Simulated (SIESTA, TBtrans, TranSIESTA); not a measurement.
**Green-function transport: 1,2-ethanediamine between two Au chains (relaxed at zero bias, lead layers held)**

The experiment to be met: break-junction conductances of alkanediamines with 2 to 8 carbon atoms on gold decay with β = 0.91 ± 0.03 per methylene group (Single-molecule circuits with well-defined molecular conductance (2006), arXiv cond-mat/0603281). A study of how the conductance of 1,2-ethanediamine between two Au chains (relaxed at zero bias, lead layers held) changes with the level of theory. The current runs along the third cell vector; the first and last atoms are layers of the leads.

Program: SIESTA 5.4.2, TranSIESTA 5.4.2 and TBtrans 5.4.2. Level of theory: PBE, numerical atomic orbitals (DZP), PseudoDojo norm-conserving files converted to PSML; other levels are named step by step, in the first sound run; inputs show where later runs differ. Results are calculated unless marked as measured.

**1. The starting structure**

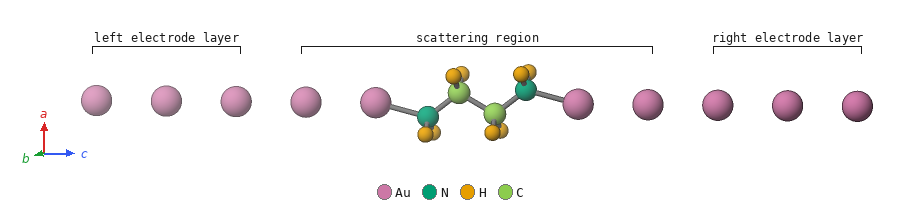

Start, viewed from the side, with the c axis across the page; gold pink, nitrogen teal, hydrogen orange, carbon green.

The cell holds 22 atoms: 10 Au, 2 N, 8 H and 2 C. Cell: a = 9.000 Å, b = 9.000 Å, c = 30.940 Å, α = 90.0°, β = 90.0°, γ = 90.0°. Regions: left electrode layer, 3 atoms (3 Au); scattering region, 16 atoms (4 Au, 2 N, 8 H and 2 C); right electrode layer, 3 atoms (3 Au). Vacuum lies along a and b. The structure's axis is c.

**2. Relaxation with the leads held**

Contact distances set the coupling to the leads, so they are relaxed before any transport step; the lead layers are held so that they stay copies of the electrode cell.

The input, RELAX.fdf:

```
SystemLabel RELAX
NumberOfAtoms 22
NumberOfSpecies 4
%block ChemicalSpeciesLabel
  1 79 Au
  2 7 N
  3 1 H
  4 6 C
%endblock ChemicalSpeciesLabel
LatticeConstant 1.0 Ang
%block LatticeVectors
  9.000000 0.000000 0.000000
  0.000000 9.000000 0.000000
  0.000000 0.000000 30.940187
%endblock LatticeVectors
AtomicCoordinatesFormat Ang
%block AtomicCoordinatesAndAtomicSpecies
  4.500000 4.500000 1.300000 1
  4.500000 4.500000 3.900000 1
  4.500000 4.500000 6.500000 1
  4.500000 4.500000 9.100000 1
  4.500000 4.500000 11.700000 1
  3.993074 4.499999 13.645026 2
  3.379484 5.313598 13.686801 3
  3.379494 3.686391 13.686806 3
  5.532645 5.381606 14.745166 3
  5.532650 3.618415 14.745176 3
  4.884276 4.500009 14.803012 4
  4.115730 4.500017 16.137175 4
  3.467346 3.618431 16.195015 3
  3.467371 5.381620 16.195016 3
  5.620511 3.686398 17.253381 3
  5.620516 5.313607 17.253394 3
  5.006929 4.500005 17.295162 2
  4.500000 4.500000 19.240187 1
  4.500000 4.500000 21.840187 1
  4.500000 4.500000 24.440187 1
  4.500000 4.500000 27.040187 1
  4.500000 4.500000 29.640187 1
%endblock AtomicCoordinatesAndAtomicSpecies
XC.Functional GGA
XC.Authors PBE
PAO.BasisSize DZP
PAO.EnergyShift 0.01 Ry
PAO.SplitNorm 0.15
Mesh.Cutoff 300 Ry
ElectronicTemperature 800 K
Spin non-polarized
MaxSCFIterations 100
SCF.MustConverge false
SCF.DM.Tolerance 0.0002
SCF.H.Tolerance 0.002 eV
SCF.Mixer.Method Pulay
SCF.Mixer.Weight 0.1
SCF.Mixer.History 10
WriteMullikenPop 1
%block kgrid.MonkhorstPack
  1 0 0 0.0
  0 1 0 0.0
  0 0 3 0.0
%endblock kgrid.MonkhorstPack
MD.TypeOfRun Broyden
MD.Steps 40
MD.MaxForceTol 0.05 eV/Ang
MD.MaxDispl 0.15 Ang
Geometry.Must.Converge false
WriteForces true
WriteMDXmol true
%block Geometry.Constraints
  atom [1 -- 3]
  atom [20 -- 22]
%endblock Geometry.Constraints
```

Run with:

```sh
$ OMP_NUM_THREADS=1 mpirun -n 4 siesta RELAX.fdf > relax.out
```

The program printed:

```text
[set-up: chosen lines alone; mixer, timer, moment and ruler lines and repeats of a warning are left out throughout]
                           *  WELCOME TO SIESTA  *
reinit: Reading from file RELAX.fdf
reinit: System Label: RELAX
Semicore shell(s) with  8 electrons included in the valence for Au
%block PAO.Basis                 # Define Basis set
# WARNING: This information might be incomplete!
Au                    5                    # Species label, number of l-shells
 n=5   0   1                         # n, l, Nzeta
   2.437
   1.000
 n=6   0   2                         # n, l, Nzeta
   6.130      4.444
   1.000      1.000
 n=5   1   1                         # n, l, Nzeta
   2.867
   1.000
 n=6   1   1                         # n, l, Nzeta
   6.130
   1.000
 n=5   2   2                         # n, l, Nzeta
   4.668      3.122
   1.000      1.000
N                     2                    # Species label, number of l-shells
 n=2   0   2                         # n, l, Nzeta
   3.944      2.617
   1.000      1.000
 n=2   1   2 P   1                   # n, l, Nzeta, Polarization, NzetaPol
   4.781      3.167
   1.000      1.000
H                     1                    # Species label, number of l-shells
 n=1   0   2 P   1                   # n, l, Nzeta, Polarization, NzetaPol
   5.233      3.529
   1.000      1.000
C                     2                    # Species label, number of l-shells
 n=2   0   2                         # n, l, Nzeta
   4.484      3.048
   1.000      1.000
 n=2   1   2 P   1                   # n, l, Nzeta, Polarization, NzetaPol
   5.436      3.692
   1.000      1.000
%endblock PAO.Basis
siesta: System type = chain
initatomlists: Number of atoms, orbitals, and projectors:     22   282   322
redata: Spin configuration                          = none
redata: Mesh Cutoff                                 =   300.0000 Ry
redata: Max. number of SCF Iter                     =      100
Total number of electrons:   216.000000
siesta: k-grid: Number of k-points = 2
  [ 1 -- 3 ]
  [ 20 -- 22 ]
                        Begin Broyden opt. move =      0
Attempting to read DM from file... Failed...
InitMesh: MESH = 96 x 96 x 324 = 2985984
InitMesh: Mesh cutoff (required, used) =   300.000   303.072 Ry
[...]
iscf     Eharris(eV)        E_KS(eV)     FreeEng(eV)     dDmax    Ef(eV) dHmax(eV)
   scf:    1   -41144.103000   -41251.085176   -41251.256889  2.906051 -1.232331 21.374741
   scf:    2   -41297.121128   -41279.885322   -41280.197173  0.643279 -2.325160 17.895670
   scf:    3   -41296.596789   -41293.428065   -41293.649672  0.451838 -2.799049 14.478360
   scf:    4   -41312.512879   -41307.681233   -41307.887515  1.115554 -4.197981  2.446131
   scf:    5   -41308.713543   -41308.304153   -41308.435802  0.204563 -4.335738  1.492819
   scf:    6   -41308.606113   -41308.511288   -41308.654001  0.077602 -4.290221  0.465454
   scf:    7   -41308.540584   -41308.527488   -41308.678944  0.020608 -4.259330  0.253042
   scf:    8   -41308.531852   -41308.535304   -41308.697836  0.037815 -4.209616  0.189809
   scf:    9   -41308.539903   -41308.538754   -41308.701256  0.013564 -4.210705  0.103267
   scf:   10   -41308.533399   -41308.537504   -41308.699452  0.015999 -4.213427  0.232642
   scf:   11   -41308.542323   -41308.540865   -41308.702190  0.009152 -4.213559  0.040895
   scf:   12   -41308.538946   -41308.539941   -41308.702322  0.002160 -4.212304  0.052948
[... 130 or more further cycles, with the geometry moves between them ...]
   scf:    6   -41309.018524   -41309.018112   -41309.195387  0.001604 -4.310272  0.023220
   scf:    7   -41309.018412   -41309.018266   -41309.195414  0.000722 -4.310361  0.010135
   scf:    8   -41309.018667   -41309.018469   -41309.195425  0.000515 -4.310590  0.001806
   scf:    9   -41309.018432   -41309.018451   -41309.195426  0.000195 -4.310570  0.001751
SCF Convergence by DM+H criterion
max |DM_out - DM_in|         :     0.0001950387
max |H_out - H_in|      (eV) :     0.0017507165
SCF cycle converged after 9 iterations
[...]
siesta: E_KS(eV) =           -41309.0185
[...]
Max    0.059597    constrained
[...]
Begin Broyden opt. move =     18
[...]
InitMesh: MESH = 96 x 96 x 324 = 2985984
InitMesh: Mesh cutoff (required, used) =   300.000   303.072 Ry
[...]
iscf     Eharris(eV)        E_KS(eV)     FreeEng(eV)     dDmax    Ef(eV) dHmax(eV)
   scf:    1   -41309.019599   -41309.021880   -41309.198346  0.013140 -4.316476  0.093941
   scf:    2   -41308.881814   -41308.975478   -41309.154981  0.054691 -4.306156  0.969420
   scf:    3   -41309.024138   -41309.021668   -41309.198767  0.053174 -4.314873  0.047150
   scf:    4   -41309.020607   -41309.021181   -41309.198866  0.002281 -4.313730  0.018107
   scf:    5   -41309.021345   -41309.021268   -41309.198883  0.000679 -4.313789  0.006615
   scf:    6   -41309.021095   -41309.021183   -41309.198895  0.000488 -4.313588  0.003560
   scf:    7   -41309.021221   -41309.021203   -41309.198901  0.000286 -4.313557  0.001937
   scf:    8   -41309.021198   -41309.021201   -41309.198901  0.000085 -4.313544  0.001226
SCF Convergence by DM+H criterion
max |DM_out - DM_in|         :     0.0000854716
max |H_out - H_in|      (eV) :     0.0012264886
SCF cycle converged after 8 iterations
[...]
siesta: E_KS(eV) =           -41309.0212
[...]
Max    0.049124    constrained
[...]
outcoor: Relaxed atomic coordinates (Ang):
[...]
siesta: Final energy (eV):
siesta:  Band Struct. =   -6719.717002
siesta:       Kinetic =   12375.259224
siesta:       Hartree =   30508.346818
siesta:         Edftu =       0.000000
siesta:       Eso     =       0.000000
siesta:    Ext. field =       0.000000
siesta:         Exch. =   -7016.979404
siesta:         Corr. =    -430.028248
siesta:     Bulk bias =       0.000000
siesta:   Exch.-corr. =   -7447.007653
siesta:  Ion-electron =  -74616.765685
siesta:       Ion-ion =   -2128.853905
siesta:       Ekinion =       0.000000
siesta: D3 dispersion =       0.000000
siesta:         Total =  -41309.021201
siesta:         Fermi =      -4.313544
siesta: Atomic forces (eV/Ang):
siesta:      1   -0.015127   -0.000002   -0.110762
siesta:      2    0.011594    0.000002    0.137815
siesta:      3    0.067078    0.000007   -0.580064
siesta:      4   -0.001768   -0.000009    0.025171
siesta:      5   -0.035960   -0.000013    0.026427
siesta:      6   -0.049124   -0.000661   -0.016981
siesta:      7   -0.045699   -0.004965   -0.001734
siesta:      8   -0.045343    0.005535   -0.001826
siesta:      9   -0.022236    0.016267   -0.029840
siesta:     10   -0.022023   -0.016667   -0.029867
siesta:     11   -0.007072    0.000648   -0.022807
siesta:     12    0.009058   -0.001074    0.023344
siesta:     13    0.021905   -0.016214    0.030304
siesta:     14    0.021532    0.016952    0.030383
siesta:     15    0.047901    0.002434    0.001798
siesta:     16    0.047260   -0.003446    0.001966
siesta:     17    0.043780    0.001196    0.014954
siesta:     18    0.035393    0.000008   -0.028203
siesta:     19    0.003260   -0.000031   -0.026319
siesta:     20   -0.067919    0.000017    0.582454
siesta:     21   -0.011626    0.000001   -0.137547
siesta:     22    0.015313   -0.000004    0.110837
siesta: ----------------------------------------
siesta:    Tot    0.000176   -0.000018   -0.000498
[...]
WARNING: BASIS_ENTHALPY and BASIS_HARRIS_ENTHALPY files are deprecated. They will be removed in future releases.
[...]
Mulliken Atomic Populations:
Atom #   charge [q] valence [e]  Species
     1    -0.013447   19.013447  Au
     2    -0.007683   19.007683  Au
     3    -0.011862   19.011862  Au
     4    -0.143549   19.143549  Au
     5    -0.035631   19.035631  Au
     6     0.335157    4.664843  N
     7    -0.085888    1.085888  H
     8    -0.085884    1.085884  H
     9    -0.157384    1.157384  H
    10    -0.157385    1.157385  H
    11     0.363587    3.636413  C
    12     0.363637    3.636363  C
    13    -0.157387    1.157387  H
    14    -0.157388    1.157388  H
    15    -0.085914    1.085914  H
    16    -0.085905    1.085905  H
    17     0.335172    4.664828  N
    18    -0.035615   19.035615  Au
    19    -0.143561   19.143561  Au
    20    -0.011932   19.011932  Au
    21    -0.007695   19.007695  Au
    22    -0.013445   19.013445  Au
--------------------
 Total     0.000000
[...]
Job completed
Job completed
```

It took 2.1 min on 4 MPI ranks of Intel Xeon 6975P-C (Granite Rapids), shared host; peak memory 1.2 GiB.

Relaxation path:

| step | energy less that of the first step (eV) |
| --- | --- |
| 1 | 0.0000 |
| 2 | -0.3338 |
| 3 | -0.3948 |
| 4 | -0.4202 |
| 5 | -0.4426 |
| 6 | -0.4564 |
| 7 | -0.4643 |
| 8 | -0.4717 |
| 9 | -0.4754 |
| 10 | -0.4793 |
| 11 | -0.4796 |
| 12 | -0.4798 |
| 13 | -0.4763 |
| 14 | -0.4756 |
| 15 | -0.4778 |
| 16 | -0.4774 |
| 17 | -0.4765 |
| 18 | -0.4787 |

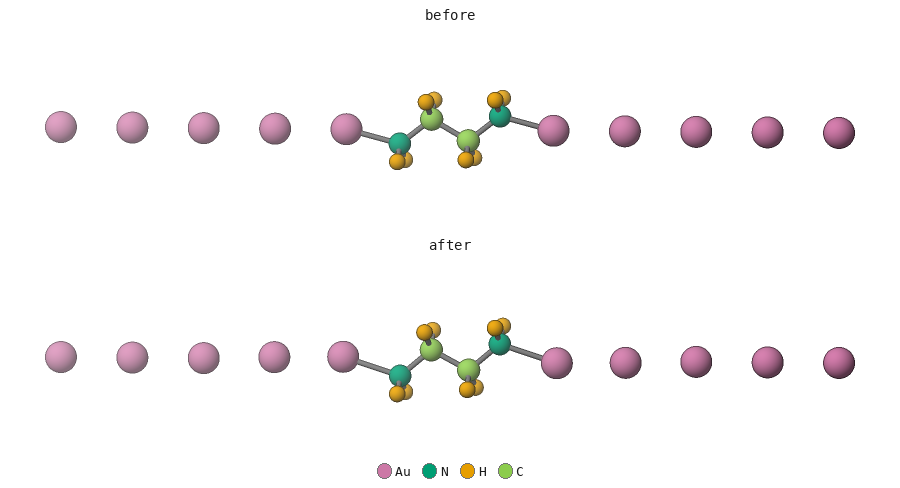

Before and after, at one scale.

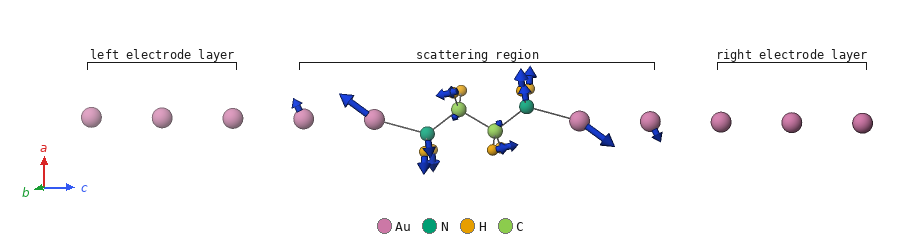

Displacements in the relaxation, exaggerated; the longest in the cell stands for 0.15 Å.

The atoms that moved most (Å):

| atom | dx | dy | dz | length |
| --- | --- | --- | --- | --- |
| Au18 | -0.086 | 0.000 | 0.121 | 0.148 |
| Au5 | 0.086 | 0.000 | -0.120 | 0.148 |
| H7 | -0.076 | 0.020 | 0.000 | 0.079 |
| H8 | -0.076 | -0.020 | 0.000 | 0.079 |
| H16 | 0.076 | 0.020 | 0.000 | 0.079 |
| H15 | 0.076 | -0.020 | 0.000 | 0.079 |
| N6 | -0.076 | 0.000 | 0.010 | 0.077 |
| N17 | 0.076 | 0.000 | -0.010 | 0.077 |

Final coordinates:

```xyz
22
Lattice="9.0000 0.0000 0.0000 0.0000 9.0000 0.0000 0.0000 0.0000 30.9402" Properties=species:S:1:pos:R:3
Au    4.5000    4.5000    1.3000
Au    4.5000    4.5000    3.9000
Au    4.5000    4.5000    6.5000
Au    4.5549    4.5000    9.0723
Au    4.5860    4.5000   11.5797
N     3.9170    4.5000   13.6554
H     3.3032    5.3339   13.6871
H     3.3032    3.6661   13.6871
H     5.5234    5.3946   14.6922
H     5.5234    3.6054   14.6922
C     4.8605    4.5000   14.7905
C     4.1394    4.5000   16.1500
H     3.4766    3.6054   16.2482
H     3.4766    5.3946   16.2482
H     5.6967    3.6662   17.2535
H     5.6967    5.3338   17.2535
N     5.0830    4.5000   17.2852
Au    4.4139    4.5000   19.3609
Au    4.4457    4.5000   21.8682
Au    4.5000    4.5000   24.4402
Au    4.5000    4.5000   27.0402
Au    4.5000    4.5000   29.6402
```

Numbers from this step:

| Property | Result |
| --- | --- |
| free energy | -41309.1989 eV |
| Fermi energy | -4.314 eV |
| orbitals | 282 |
| largest force component on a free atom | 0.04912 eV/Å |
| geometry steps | 19 |

The path lists 18 of the run's 19 geometries; the energy of the last one is missing from the table. From the first geometry to the last the energy changes by -0.481 eV.

**3. Bulk run of the lead**

This step: PBE, numerical atomic orbitals (DZP), PseudoDojo norm-conserving files converted to PSML; periodic bulk run (SIESTA 5.4.2).

System of this step: principal layer of the lead. The cell holds 3 atoms: 3 Au. Its edges and angles: a = 9.000 Å, b = 9.000 Å, c = 7.800 Å, α = 90.0°, β = 90.0°, γ = 90.0°. Vacuum lies along a and b. The structure's axis is c.

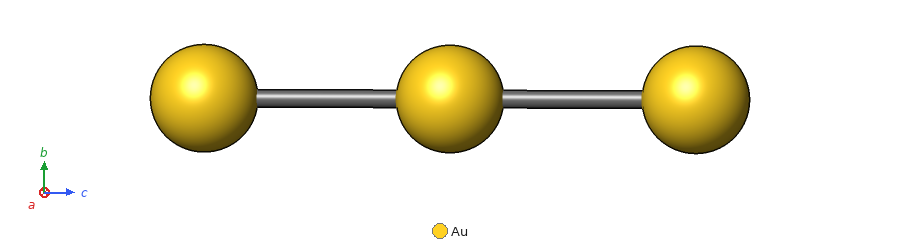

The cell of this step (gold yellow).

First the electrode alone: a periodic run of one principal layer, saved for the self-energies. Its Fermi level is the reference for all that follows.

The input, ELEC.fdf:

```
SystemLabel ELEC
NumberOfAtoms 3
NumberOfSpecies 4
%block ChemicalSpeciesLabel
  1 79 Au
  2 7 N
  3 1 H
  4 6 C
%endblock ChemicalSpeciesLabel
LatticeConstant 1.0 Ang
%block LatticeVectors
  9.000000 0.000000 0.000000
  0.000000 9.000000 0.000000
  0.000000 0.000000 7.800000
%endblock LatticeVectors
AtomicCoordinatesFormat Ang
%block AtomicCoordinatesAndAtomicSpecies
  4.500000 4.500000 1.300000 1
  4.500000 4.500000 3.900000 1
  4.500000 4.500000 6.500000 1
%endblock AtomicCoordinatesAndAtomicSpecies
XC.Functional GGA
XC.Authors PBE
PAO.BasisSize DZP
PAO.EnergyShift 0.01 Ry
PAO.SplitNorm 0.15
Mesh.Cutoff 300 Ry
ElectronicTemperature 300 K
Spin non-polarized
MaxSCFIterations 200
SCF.MustConverge true
SCF.DM.Tolerance 0.0001
SCF.H.Tolerance 0.001 eV
SCF.Mixer.Method Pulay
SCF.Mixer.Weight 0.1
SCF.Mixer.History 10
WriteMullikenPop 1
%block kgrid.MonkhorstPack
  1 0 0 0.0
  0 1 0 0.0
  0 0 40 0.0
%endblock kgrid.MonkhorstPack
Diag.ParallelOverK true
TS.HS.Save true
```

Run with:

```sh
$ OMP_NUM_THREADS=1 mpirun -n 4 siesta ELEC.fdf > dzp.lead.out
```

The program printed:

```text
[set-up: chosen lines alone; mixer, timer, moment and ruler lines and repeats of a warning are left out throughout]
                           *  WELCOME TO SIESTA  *
reinit: Reading from file ELEC.fdf
reinit: System Label: ELEC
Semicore shell(s) with  8 electrons included in the valence for Au
%block PAO.Basis                 # Define Basis set
# WARNING: This information might be incomplete!
Au                    5                    # Species label, number of l-shells
 n=5   0   1                         # n, l, Nzeta
   2.437
   1.000
 n=6   0   2                         # n, l, Nzeta
   6.130      4.444
   1.000      1.000
 n=5   1   1                         # n, l, Nzeta
   2.867
   1.000
 n=6   1   1                         # n, l, Nzeta
   6.130
   1.000
 n=5   2   2                         # n, l, Nzeta
   4.668      3.122
   1.000      1.000
N                     2                    # Species label, number of l-shells
 n=2   0   2                         # n, l, Nzeta
   3.944      2.617
   1.000      1.000
 n=2   1   2 P   1                   # n, l, Nzeta, Polarization, NzetaPol
   4.781      3.167
   1.000      1.000
H                     1                    # Species label, number of l-shells
 n=1   0   2 P   1                   # n, l, Nzeta, Polarization, NzetaPol
   5.233      3.529
   1.000      1.000
C                     2                    # Species label, number of l-shells
 n=2   0   2                         # n, l, Nzeta
   4.484      3.048
   1.000      1.000
 n=2   1   2 P   1                   # n, l, Nzeta, Polarization, NzetaPol
   5.436      3.692
   1.000      1.000
%endblock PAO.Basis
siesta: System type = chain
initatomlists: Number of atoms, orbitals, and projectors:      3    57    75
redata: Spin configuration                          = none
redata: Mesh Cutoff                                 =   300.0000 Ry
redata: Max. number of SCF Iter                     =      200
Total number of electrons:    57.000000
siesta: k-grid: Number of k-points = 21
Attempting to read DM from file... Failed...
InitMesh: MESH = 96 x 96 x 90 = 829440
InitMesh: Mesh cutoff (required, used) =   300.000   314.456 Ry
[...]
iscf     Eharris(eV)        E_KS(eV)     FreeEng(eV)     dDmax    Ef(eV) dHmax(eV)
   scf:    1   -12036.651964   -12069.793322   -12069.800829  2.848698 -1.172447 18.650198
   scf:    2   -12085.591232   -12078.174065   -12078.185500  0.502005 -2.370874 13.210020
   scf:    3   -12088.149033   -12086.633896   -12086.642522  1.531197 -5.346109  0.903008
   scf:    4   -12086.679911   -12086.687091   -12086.702963  0.134596 -5.117429  0.356707
   scf:    5   -12086.693511   -12086.691547   -12086.706920  0.034864 -5.230341  0.045730
   scf:    6   -12086.691497   -12086.691522   -12086.706924  0.000491 -5.233473  0.051174
   scf:    7   -12086.691103   -12086.691398   -12086.707091  0.008852 -5.222882  0.012846
   scf:    8   -12086.691464   -12086.691432   -12086.707098  0.001050 -5.224969  0.005352
mix: Pulay -- inversion failed, > SVD [rank/size] 4 / 7
   scf:    9   -12086.691456   -12086.691444   -12086.707100  0.000310 -5.225494  0.002673
   scf:   10   -12086.691446   -12086.691445   -12086.707100  0.000037 -5.225559  0.002410
   scf:   11   -12086.691448   -12086.691447   -12086.707100  0.000043 -5.225630  0.002093
   scf:   12   -12086.691455   -12086.691451   -12086.707100  0.000134 -5.225811  0.001113
   scf:   13   -12086.691459   -12086.691455   -12086.707100  0.000148 -5.226106  0.000018
   scf:   14   -12086.691455   -12086.691455   -12086.707100  0.000002 -5.226103  0.000007
SCF Convergence by DM+H criterion
max |DM_out - DM_in|         :     0.0000015187
max |H_out - H_in|      (eV) :     0.0000069673
SCF cycle converged after 14 iterations
[...]
siesta: E_KS(eV) =           -12086.6915
[...]
Max    0.000000    constrained
[...]
siesta: Final energy (eV):
siesta:  Band Struct. =   -1935.835544
siesta:       Kinetic =    3495.393377
siesta:       Hartree =    8542.808916
siesta:         Edftu =       0.000000
siesta:       Eso     =       0.000000
siesta:    Ext. field =       0.000000
siesta:         Exch. =   -2005.524824
siesta:         Corr. =    -120.420155
siesta:     Bulk bias =       0.000000
siesta:   Exch.-corr. =   -2125.944979
siesta:  Ion-electron =  -20992.085600
siesta:       Ion-ion =   -1006.863170
siesta:       Ekinion =       0.000000
siesta: D3 dispersion =       0.000000
siesta:         Total =  -12086.691455
siesta:         Fermi =      -5.226103
[...]
WARNING: BASIS_ENTHALPY and BASIS_HARRIS_ENTHALPY files are deprecated. They will be removed in future releases.
[...]
Mulliken Atomic Populations:
Atom #   charge [q] valence [e]  Species
     1    -0.000000   19.000000  Au
     2    -0.000000   19.000000  Au
     3     0.000000   19.000000  Au
--------------------
 Total     0.000000
[...]
Job completed
Job completed
```

Wall time 4.8 s (4 MPI ranks); peak memory 0.8 GiB.

Numbers from this step:

- free energy: -12086.7071 eV
- Fermi energy: -5.226 eV
- orbitals: 57
- largest coupling past the next principal layer: 0 eV

SIESTA lists orbital radii in bohr. The longest on the lead's atoms, 6.13 bohr, is 3.24 Å, so two such orbitals overlap up to 6.49 Å; the nearest atoms of layers two apart are 10.40 Å apart. The projectors of the pseudopotentials let the Hamiltonian reach a little farther than the overlap.

The open system couples each principal layer to its neighbours alone. The stored Hamiltonian has no element past the next layer.

(Part 1 of 4 ends here.)

[Logs are printed without paths, hosts, clocks, repeated set-up lines and the standing remarks that a program may print on its own settings, such as how far it seeks lower states.]

[Hosts, paths, dates, database ids (printed as entryN), source tags and the programs' standing remarks are cut or masked in the printed files.]

[The hand estimate by Mott's formula is printed only where it lies within 25 % of the full integral.]
